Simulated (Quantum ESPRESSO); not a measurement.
# LiH (Fm-3m): functionals and potentials for phonons, part 2 of 4

Aim: how far do the phonons of LiH (Fm-3m) hang on the functional and the potentials?

Quantum ESPRESSO 7.5; DFT LDA, scalar-relativistic, plane waves, PseudoDojo norm-conserving pseudopotentials.

So far. Step 2 (A first look): A gap of 2.7 eV opens on this mesh, so the crystal is taken as an insulator; the start stands at -4.1 GPa. Step 4 (Ground state): The cell stands at -0.041 GPa, close enough for phonons.

The database entry behind the starting cell differs from later determinations by our own check (the deuteride, about 0.2 % short), so it need not match the best structure at ambient conditions.

## Step 5: Zone-centre response

At q = 0 one unit cell holds all displacements; symmetry groups them into irreducible representations that are solved one by one. The response to a field gives ε∞ and the Born charges, which polar modes need.

Contents of ph.in:

```
phonons
&inputph
   prefix = 'x'
   outdir = './tmp'
   fildyn = 'g.dyn'
   tr2_ph = 1.0d-18
   epsil = .true.
/
0.000000000000 0.000000000000 0.000000000000
```

Launch:

```console
> OMP_NUM_THREADS=1 mpirun -n 4 ph.x -nk 4 -in ph.in > ph.out
```

The log of the run:

```text
[banners, grids, parts of the stress and lines that vanish by symmetry left out]
[banner, memory and clock lines left out]
Program PHONON v.7.5

     ./tmp/x.save/

     IMPORTANT: XC functional enforced from input :
     Exchange-correlation= PW
                           (   1   4   0   0   0   0   0)
     Any further DFT definition will be discarded
     Please, verify this is what you really want

     G-vector sticks info

     Reading collected, re-writing distributed wavefunctions in ./tmp/

     Number and degeneracy of irreps per q-point
       N         xq(1)         xq(2)         xq(3)   N irreps
       1   0.000000000   0.000000000   0.000000000       2
        3   3

     Calculation of q =    0.0000000   0.0000000   0.0000000

     phonons

     bravais-lattice index     =            0
     lattice parameter (alat)  =       5.2242  a.u.
     unit-cell volume          =     100.8183 (a.u.)^3
     number of atoms/cell      =            2
     number of atomic types    =            2
     kinetic-energy cut-off    =      74.0000  Ry
     charge density cut-off    =     296.0000  Ry
     convergence threshold     =      1.0E-18
     beta                      =       0.7000
     number of iterations used =            4
     Exchange-correlation= PW
                           (   1   4   0   0   0   0   0)

     celldm(1)=    5.22418  celldm(2)=    0.00000  celldm(3)=    0.00000
     celldm(4)=    0.00000  celldm(5)=    0.00000  celldm(6)=    0.00000

     crystal axes: (cart. coord. in units of alat)
               a(1) = (  0.0000  0.7071  0.7071 )
               a(2) = (  0.7071  0.0000  0.7071 )
               a(3) = (  0.7071  0.7071  0.0000 )

     reciprocal axes: (cart. coord. in units 2 pi/alat)
               b(1) = ( -0.7071  0.7071  0.7071 )
               b(2) = (  0.7071 -0.7071  0.7071 )
               b(3) = (  0.7071  0.7071 -0.7071 )

     Atoms inside the unit cell:

     Cartesian axes

     site n.  atom      mass           positions (alat units)
        1  Li      6.9400   tau(    1) = (    0.00000    0.00000    0.00000  )
        2  H       1.0080   tau(    2) = (    0.70711    0.70711    0.70711  )

     Computing dynamical matrix for
                    q = (   0.0000000   0.0000000   0.0000000 )

     49 Sym.Ops. (with q -> -q+G )

     G cutoff =  204.6295  (   8657 G-vectors)     FFT grid: ( 30, 30, 30)
     number of k points=    29
                       cart. coord. in units 2pi/alat
        k(    1) = (   0.0000000   0.0000000   0.0000000), wk =   0.0039062
        k(    2) = (   0.0883883   0.0883883  -0.0883883), wk =   0.0312500
        k(    3) = (   0.1767767   0.1767767  -0.1767767), wk =   0.0312500
        [... further k-points left out ...]

     PseudoPot. # 1 for Li read from file:
     ./pseudo/Li.upf
     Pseudo is Norm-conserving, Zval =  3.0
     Using radial grid of 1944 points,  4 beta functions with:
                l(1) =   0
                l(2) =   0
                l(3) =   1
                l(4) =   1

     PseudoPot. # 2 for H  read from file:
     ./pseudo/H.upf
     Pseudo is Norm-conserving, Zval =  1.0
     Using radial grid of 1180 points,  3 beta functions with:
                l(1) =   0
                l(2) =   0
                l(3) =   1

     Mode symmetry, O_h (m-3m)  point group:

     Electric field:
     Dielectric constant
     Born effective charges as d Force / d E

     Atomic displacements:
     There are    2 irreducible representations

     Representation     1      3 modes -  To be done

     Representation     2      3 modes -  To be done

     Alpha used in Ewald sum =   2.8000

     Electric Fields Calculation

      iter #   1   av.it.:   4.5
      thresh= 1.000E-02 alpha_mix =  0.700 |ddv_scf|^2 =  2.653E-08

      iter #   2   av.it.:   7.3
      thresh= 1.629E-05 alpha_mix =  0.700 |ddv_scf|^2 =  1.263E-09

      iter #   3   av.it.:   7.4
      thresh= 3.553E-06 alpha_mix =  0.700 |ddv_scf|^2 =  9.357E-12

      iter #   4   av.it.:   7.4
      thresh= 3.059E-07 alpha_mix =  0.700 |ddv_scf|^2 =  1.887E-14

      iter #   5   av.it.:   7.9
      thresh= 1.374E-08 alpha_mix =  0.700 |ddv_scf|^2 =  2.558E-17

      iter #   6   av.it.:   7.8
      thresh= 5.058E-10 alpha_mix =  0.700 |ddv_scf|^2 =  3.871E-19

     End of electric fields calculation

          Dielectric constant in cartesian axis

          (       5.195883145       0.000000000       0.000000000 )
          (       0.000000000       5.195883145       0.000000000 )
          (       0.000000000       0.000000000       5.195883145 )

          Effective charges (d Force / dE) in cartesian axis without acoustic sum rule applied (asr)

           atom    1  Li    Mean Z*:        1.03568
      Ex  (        1.03568       -0.00000        0.00000 )
      Ey  (       -0.00000        1.03568        0.00000 )
      Ez  (        0.00000        0.00000        1.03568 )
           atom    2  H     Mean Z*:       -1.04531
      Ex  (       -1.04531       -0.00000        0.00000 )
      Ey  (       -0.00000       -1.04531       -0.00000 )
      Ez  (        0.00000        0.00000       -1.04531 )

          Effective charges Sum: Mean:       -0.00963
             -0.00963       -0.00000        0.00000
             -0.00000       -0.00963        0.00000
              0.00000        0.00000       -0.00963

          Effective charges (d Force / dE) in cartesian axis with asr applied:
           atom    1  Li    Mean Z*:        1.04050
      E*x (        1.04050        0.00000        0.00000 )
      E*y (        0.00000        1.04050        0.00000 )
      E*z (       -0.00000       -0.00000        1.04050 )
           atom    2  H     Mean Z*:       -1.04050
      E*x (       -1.04050       -0.00000       -0.00000 )
      E*y (       -0.00000       -1.04050       -0.00000 )
      E*z (        0.00000        0.00000       -1.04050 )

     Representation #   1 modes #   1   2   3

     Self-consistent Calculation

      iter #   1   av.it.:   4.0
      thresh= 1.000E-02 alpha_mix =  0.700 |ddv_scf|^2 =  7.720E-09

      iter #   2   av.it.:   7.8
      thresh= 8.786E-06 alpha_mix =  0.700 |ddv_scf|^2 =  3.168E-10

      iter #   3   av.it.:   7.8
      thresh= 1.780E-06 alpha_mix =  0.700 |ddv_scf|^2 =  6.418E-13

      iter #   4   av.it.:   8.0
      thresh= 8.011E-08 alpha_mix =  0.700 |ddv_scf|^2 =  3.374E-15

      iter #   5   av.it.:   7.8
      thresh= 5.809E-09 alpha_mix =  0.700 |ddv_scf|^2 =  2.070E-17

      iter #   6   av.it.:   7.8
      thresh= 4.550E-10 alpha_mix =  0.700 |ddv_scf|^2 =  2.191E-19

     End of self-consistent calculation

     Convergence has been achieved

     Representation #   2 modes #   4   5   6

     Self-consistent Calculation

      iter #   1   av.it.:   5.4
      thresh= 1.000E-02 alpha_mix =  0.700 |ddv_scf|^2 =  3.176E-07

      iter #   2   av.it.:   8.1
      thresh= 5.636E-05 alpha_mix =  0.700 |ddv_scf|^2 =  1.215E-08

      iter #   3   av.it.:   8.3
      thresh= 1.102E-05 alpha_mix =  0.700 |ddv_scf|^2 =  1.707E-11

      iter #   4   av.it.:   7.9
      thresh= 4.132E-07 alpha_mix =  0.700 |ddv_scf|^2 =  8.238E-14

      iter #   5   av.it.:   8.0
      thresh= 2.870E-08 alpha_mix =  0.700 |ddv_scf|^2 =  9.334E-16

      iter #   6   av.it.:   8.1
      thresh= 3.055E-09 alpha_mix =  0.700 |ddv_scf|^2 =  2.404E-18

      iter #   7   av.it.:   7.6
      thresh= 1.551E-10 alpha_mix =  0.700 |ddv_scf|^2 =  3.472E-22

     End of self-consistent calculation

     Convergence has been achieved

     Number of q in the star =    1
     List of q in the star:
          1   0.000000000   0.000000000   0.000000000

          Dielectric constant in cartesian axis

          (       5.195883145       0.000000000       0.000000000 )
          (       0.000000000       5.195883145       0.000000000 )
          (       0.000000000       0.000000000       5.195883145 )

          Effective charges (d Force / dE) in cartesian axis without acoustic sum rule applied (asr)

           atom    1  Li    Mean Z*:        1.03568
      Ex  (        1.03568       -0.00000        0.00000 )
      Ey  (       -0.00000        1.03568        0.00000 )
      Ez  (        0.00000        0.00000        1.03568 )
           atom    2  H     Mean Z*:       -1.04531
      Ex  (       -1.04531       -0.00000        0.00000 )
      Ey  (       -0.00000       -1.04531       -0.00000 )
      Ez  (        0.00000        0.00000       -1.04531 )

          Effective charges Sum: Mean:       -0.00963
             -0.00963       -0.00000        0.00000
             -0.00000       -0.00963        0.00000
              0.00000        0.00000       -0.00963

          Effective charges (d Force / dE) in cartesian axis with asr applied:
           atom    1  Li    Mean Z*:        1.04050
      E*x (        1.04050        0.00000        0.00000 )
      E*y (        0.00000        1.04050        0.00000 )
      E*z (       -0.00000       -0.00000        1.04050 )
           atom    2  H     Mean Z*:       -1.04050
      E*x (       -1.04050       -0.00000       -0.00000 )
      E*y (       -0.00000       -1.04050       -0.00000 )
      E*z (        0.00000        0.00000       -1.04050 )

     Diagonalizing the dynamical matrix

     q = (    0.000000000   0.000000000   0.000000000 )

 **************************************************************************
     freq (    1) =       0.027237 [THz] =       0.908526 [cm-1]
     freq (    2) =       0.027237 [THz] =       0.908526 [cm-1]
     freq (    3) =       0.027237 [THz] =       0.908526 [cm-1]
     freq (    4) =      19.367512 [THz] =     646.030674 [cm-1]
     freq (    5) =      19.367512 [THz] =     646.030674 [cm-1]
     freq (    6) =      19.367512 [THz] =     646.030674 [cm-1]
 **************************************************************************

     Mode symmetry, O_h (m-3m)  point group:

     freq (   1-   3) =          0.9  [cm-1]   --> T_1u G_15  G_4- I
     freq (   4-   6) =        646.0  [cm-1]   --> T_1u G_15  G_4- I
```

Elapsed: 11 s, on 4 MPI ranks of Intel Xeon at 2.70GHz, shared host.

Read from the output:

- miss of the charge sum rule: 0.009630 e
- largest acoustic frequency at the zone centre before the sum rule: 0.91 cm⁻¹
- highest optical zone-centre mode (no LO-TO term): 646.0 cm⁻¹
- lowest optical zone-centre mode: 646.0 cm⁻¹
- mean high-frequency dielectric constant: 5.196
- largest Born charge in size (third of the trace): 1.045 e

Born charge (rows field, columns displacement), before the sum rule (e), principal values of the symmetric part by kind of site:

```tsv
atom	atoms with these values	low	middle	high	mean
Li1	1	1.04	1.04	1.04	1.04
H2	1	-1.05	-1.05	-1.05	-1.05
```

In full for H2:

```
-1.05  0.00  0.00
 0.00 -1.05  0.00
 0.00  0.00 -1.05
```

High-frequency dielectric tensor:

```
5.20 0.00 0.00
0.00 5.20 0.00
0.00 0.00 5.20
```

The acoustic modes at Γ come out as far as 0.9 cm⁻¹ from zero, where they should vanish, a small numerical error; the Born charges miss their sum rule by 0.0096 e, which is good.

## Step 6: Modes with the sum rule

A rigid shift of the crystal must cost nothing, but grids and finite bases break this; the acoustic sum rule is imposed before the matrix is diagonalised again. With Born charges the intensities follow, and the static dielectric tensor.

Contents of dynmat.in:

```
&input
   fildyn = 'g.dyn'
   asr = 'simple'
   fileig = 'dynmat.eig'
   lperm = .true.
/
```

Launch:

```console
> dynmat.x -in dynmat.in > dynmat.out
```

The log of the run:

```text
[banner, memory and clock lines left out]
Program DYNMAT v.7.5

     Reading Dynamical Matrix from file g.dyn
     ...Force constants read
     ...epsilon and Z* read
     A direction for q was not specified:TO-LO splitting will be absent

     Polarizability (A^3 units)
     multiply by 0.416905 for Clausius-Mossotti correction
         4.988344    0.000000    0.000000
         0.000000    4.988344    0.000000
         0.000000    0.000000    4.988344

     IR activities are in (D/A)^2/amu units

# mode   [cm-1]    [THz]      IR
    1     -0.00   -0.0000    0.0000
    2     -0.00   -0.0000    0.0000
    3      0.00    0.0000    0.0000
    4    646.04   19.3677   28.3784
    5    646.04   19.3677   28.3784
    6    646.04   19.3677   28.3784

Electronic dielectric permittivity tensor (relative, adimensional)
         5.195883    0.000000    0.000000
         0.000000    5.195883    0.000000
         0.000000    0.000000    5.195883

 ... with zone-center polar mode contributions
        14.902862   -0.000000   -0.000000
        -0.000000   14.902862    0.000000
        -0.000000    0.000000   14.902862
```

The job ended after 0.76 s (1 thread).

Read from the output:

```
mean static dielectric constant : 14.90
```

Unit eigenvectors of the mass-weighted matrix after the sum rule; no LO-TO term. The modes at Γ (shares of kinetic energy by element, %):

```tsv
mode	frequency (cm⁻¹)	symmetry	Li %	H %
1	0.0	acoustic	87	13
2	0.0	acoustic	87	13
3	0.0	acoustic	87	13
4	646.0	T1u	13	87
5	646.0	T1u	13	87
6	646.0	T1u	13	87
```

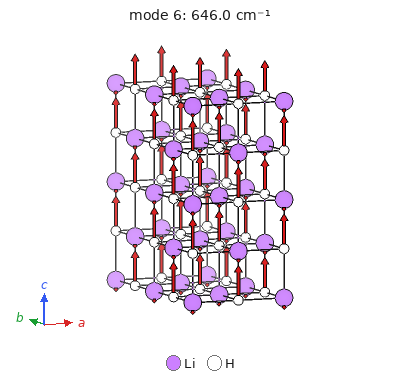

Displacement patterns of mode 6 at Γ; arrows are exaggerated. 1×2×2 conventional cells are drawn. Some periodic images of atoms are drawn too.

Degenerate modes summed, no LO-TO term. Infrared lines, with heights relative to the strongest:

```tsv
position (cm⁻¹)	lines merged	label	IR intensity, relative
646	3	T1u	100
```

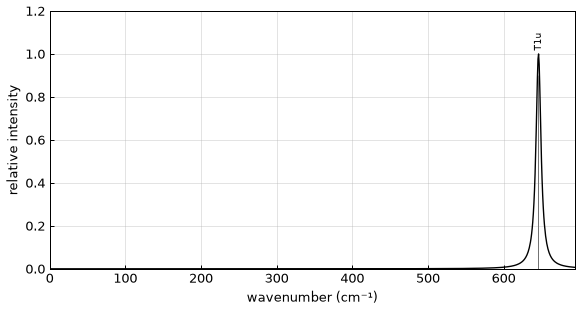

The infrared spectrum, broadened with Lorentzians of width 8 cm⁻¹; bars mark the lines.

Static dielectric tensor (ions relaxed, fixed cell):

```
14.90  0.00  0.00
 0.00 14.90  0.00
 0.00  0.00 14.90
```

The rule moves no optical mode by more than 0.1 cm⁻¹.

## Step 7: The LO-TO splitting (1 0 0)

A longitudinal polar mode sets up a macroscopic field that stiffens it; the term hangs on the direction from which q goes to zero.

Contents of dynmat.in:

```
&input
   fildyn = 'g.dyn'
   asr = 'simple'
   fileig = 'dynmat.eig'
   q(1) = 1.0
   q(2) = 0.0
   q(3) = 0.0
/
```

Launch:

```console
> dynmat.x -in dynmat.in > dynmat.out
```

The log of the run:

```text
[banner, memory and clock lines left out]
Program DYNMAT v.7.5

     Reading Dynamical Matrix from file g.dyn
     ...Force constants read
     ...epsilon and Z* read

     Polarizability (A^3 units)
     multiply by 0.416905 for Clausius-Mossotti correction
         4.988344    0.000000    0.000000
         0.000000    4.988344    0.000000
         0.000000    0.000000    4.988344

     IR activities are in (D/A)^2/amu units

# mode   [cm-1]    [THz]      IR
    1     -0.00   -0.0000    0.0000
    2     -0.00   -0.0000    0.0000
    3      0.00    0.0000    0.0000
    4    646.04   19.3677   28.3784
    5    646.04   19.3677   28.3784
    6   1094.11   32.8007   28.3784
```

The job ended after 0.76 s (1 thread).

This step gave:

```yaml
highest_mode_moved_by_the_lo_to_term: 1094 cm⁻¹
```

Zone-centre frequencies as printed; negative means imaginary. Modes:

```tsv
mode	frequency (cm⁻¹)
1	0
2	0
3	0
4	646
5	646
6	1094
```

The field moves one mode, from 646 to 1094 cm⁻¹; the others stay.

## Step 8: Relaxation, PBE, PseudoDojo NC

Each level has its own equilibrium cell, and frequencies belong to that cell.

The potential files change with the level, under the same file names as before.

This step: DFT PBE, scalar-relativistic, plane waves, PseudoDojo norm-conserving pseudopotentials (Quantum ESPRESSO 7.5).

Contents of relax.in:

```
&control
   calculation = 'vc-relax'
   prefix = 'x'
   outdir = './tmp'
   pseudo_dir = './pseudo'
   tprnfor = .true.
   tstress = .true.
   forc_conv_thr = 2.0d-05
   etot_conv_thr = 1.0d-07
   nstep = 40
/
&system
   ibrav = 0
   nat = 2
   ntyp = 2
   ecutwfc = 89
   occupations = 'fixed'
   nbnd = 4
/
&electrons
   conv_thr = 1.0d-11
   mixing_beta = 0.7
   electron_maxstep = 100
/
&ions
/
&cell
   press_conv_thr = 0.2
/
ATOMIC_SPECIES
 Li      6.9400  Li.upf
 H       1.0080  H.upf
CELL_PARAMETERS angstrom
     0.000000000    1.954808807    1.954808807
     1.954808807    0.000000000    1.954808807
     1.954808807    1.954808807    0.000000000
ATOMIC_POSITIONS crystal
 Li     0.000000000   0.000000000   0.000000000
 H      0.500000000   0.500000000   0.500000000
K_POINTS automatic
 8 8 8 0 0 0
```

Launch:

```console
> OMP_NUM_THREADS=1 mpirun -n 4 pw.x -nk 4 -in relax.in > relax.out
```

The log of the run:

```text
[banners, grids, parts of the stress and lines that vanish by symmetry left out]
[banner, memory and clock lines left out]
Program PWSCF v.7.5

[...]
kinetic-energy cutoff     =      89.0000  Ry
     charge density cutoff     =     356.0000  Ry
     scf convergence threshold =      1.0E-11
[...]
energy convergence thresh.=      1.0E-07
     force convergence thresh. =      2.0E-05
     press convergence thresh. =      2.0E-01
     Exchange-correlation= PBE
                           (   1   4   3   4   0   0   0)
[...]
48 Sym. Ops., with inversion, found
[...]
number of k points=    29
[...]
End of self-consistent calculation
[...]
highest occupied, lowest unoccupied level (ev):     1.0463    3.9749
!    total energy              =     -15.63526017 Ry
[...]
convergence has been achieved in   7 iterations
[...]
kinetic-energy cutoff     =      89.0000  Ry
     charge density cutoff     =     356.0000  Ry
     scf convergence threshold =      1.0E-13
[...]
press convergence thresh. =      2.0E-01
     Exchange-correlation= PBE
                           (   1   4   3   4   0   0   0)
[...]
48 Sym. Ops., with inversion, found
[...]
number of k points=    29
[...]
End of self-consistent calculation
[...]
highest occupied, lowest unoccupied level (ev):     0.6445    3.6321
!    total energy              =     -15.63601744 Ry
[...]
convergence has been achieved in   9 iterations
[...]
atom    1 type  1   force =     0.00000000    0.00000000   -0.00000000
     atom    2 type  2   force =    -0.00000000   -0.00000000    0.00000000
     Total force =     0.000000     Total SCF correction =     0.000000
[...]
total   stress  (Ry/bohr**3)                   (kbar)     P=       -0.00
[...]
XML data file, charge density, pseudopotentials, collected wavefunctions
```

Run time: 7.4 s. Hardware: 4 MPI ranks; 28 s of CPU time.

The steps of the relaxation:

```tsv
step	energy less that of the first step (eV)	largest force (eV/Å)	pressure (GPa)	volume (Å³)
1	0.0000	0.0000	3.03	14.94
2	-0.0039	0.0000	2.34	15.17
3	-0.0071	0.0000	1.61	15.43
4	-0.0098	0.0000	0.61	15.82
5	-0.0102	0.0000	0.03	16.07
6	-0.0102	0.0000	0.00	16.08
7	-0.0103	0.0000	0.00	16.08
```

```tsv
conventional cell, symmetrised	before	after	change
a (Å)	3.910	4.007	+2.5 %
b (Å)	3.910	4.007	+2.5 %
c (Å)	3.910	4.007	+2.5 %
volume (Å³/atom)	7.47	8.04	+7.7 %
```

The relaxed structure:

```xyz
2
Lattice="0.0000 2.0035 2.0035 2.0035 0.0000 2.0035 2.0035 2.0035 0.0000" Properties=species:S:1:pos:R:3 pbc="T T T"
Li    0.0000    0.0000    0.0000
H     2.0035    2.0035    2.0035
```

This step gave:

```yaml
volume_per_atom: 8.042 Å³
pressure: 0 GPa
gap_on_the_k_mesh: 2.988 eV
```

The volume changes by +7.7 % from the cell with which this run began.

## Step 9: Ground state, PBE, PseudoDojo NC

Contents of scf.in:

```
&control
   calculation = 'scf'
   prefix = 'x'
   outdir = './tmp'
   pseudo_dir = './pseudo'
   tprnfor = .true.
   tstress = .true.
/
&system
   ibrav = 0
   nat = 2
   ntyp = 2
   ecutwfc = 74.0
   occupations = 'fixed'
   nbnd = 4
/
&electrons
   conv_thr = 1.0d-12
   mixing_beta = 0.7
   electron_maxstep = 100
/
ATOMIC_SPECIES
 Li      6.9400  Li.upf
 H       1.0080  H.upf
CELL_PARAMETERS angstrom
     0.000000000    2.003478809    2.003478809
     2.003478809    0.000000000    2.003478809
     2.003478809    2.003478809    0.000000000
ATOMIC_POSITIONS crystal
 Li     0.000000000   0.000000000   0.000000000
 H      0.500000000   0.500000000   0.500000000
K_POINTS automatic
 8 8 8 0 0 0
```

Launch:

```console
> OMP_NUM_THREADS=1 mpirun -n 4 pw.x -nk 4 -in scf.in > scf.out
```

The log of the run:

```text
[banners, grids, parts of the stress and lines that vanish by symmetry left out]
[banner, memory and clock lines left out]
Program PWSCF v.7.5

[...]
kinetic-energy cutoff     =      74.0000  Ry
     charge density cutoff     =     296.0000  Ry
     scf convergence threshold =      1.0E-12
[...]
Exchange-correlation= PBE
                           (   1   4   3   4   0   0   0)
[...]
48 Sym. Ops., with inversion, found
[...]
number of k points=    29
[...]
End of self-consistent calculation
[...]
highest occupied, lowest unoccupied level (ev):     0.6446    3.6323
!    total energy              =     -15.63599434 Ry
[...]
convergence has been achieved in   8 iterations
[...]
atom    1 type  1   force =     0.00000000    0.00000000   -0.00000000
     atom    2 type  2   force =    -0.00000000   -0.00000000    0.00000000
     Total force =     0.000000     Total SCF correction =     0.000000
[...]
total   stress  (Ry/bohr**3)                   (kbar)     P=       -0.34
[...]
XML data file, charge density, pseudopotentials, collected wavefunctions
```

The job ended after 2.2 s (4 MPI ranks).

This step gave:

* pressure: -0.034 GPa

(Continued in part 3 of 4.)

[Host names and launcher messages were left out of these logs when they were recorded.]

[Logs are printed without paths, hosts, clocks, repeated set-up lines and the standing remarks that a program may print on its own settings, such as how far it seeks lower states.]

[Hosts, paths, dates, database ids (printed as entryN), source tags and the programs' standing remarks are cut or masked in the printed files.]
